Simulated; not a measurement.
# How the atoms sit in TlI₃

TlI₃ (space group Pnma, No. 62), a = 10.296 Å, b = 6.235 Å and c = 9.518 Å. Cell and atoms were relaxed with PBEsol.

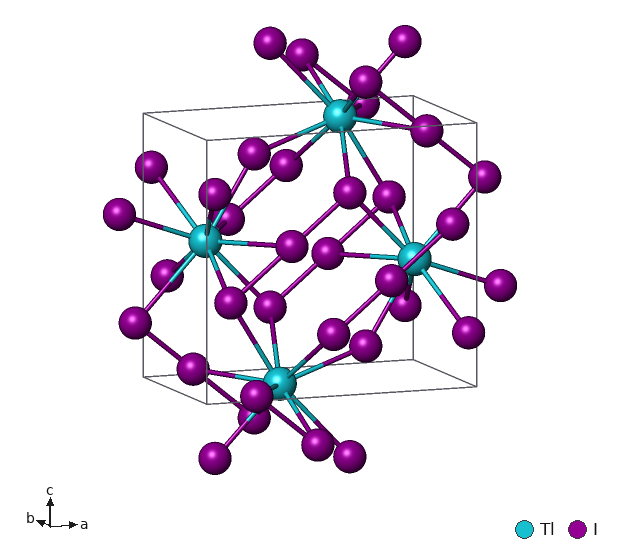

Thin lines mark the conventional cell. Atoms beyond the cell are drawn where they complete the neighbours of those inside.

Each Tl has ten I neighbours, 3.48–3.92 Å away. Taken together, the bonds run through the whole crystal in three dimensions.

The conventional cell holds 4 formula units in 611.1 Å³, which makes a density of 6.36 g/cm³. Whether TlI₃ takes this structure at room conditions isn't tested here.

Run time: 3.3 min on 4 threads of Arm Neoverse V1, shared host (cell relaxation, PBEsol, TlI3, 16 atoms, k-mesh 3×4×3, cutoff 420 eV).
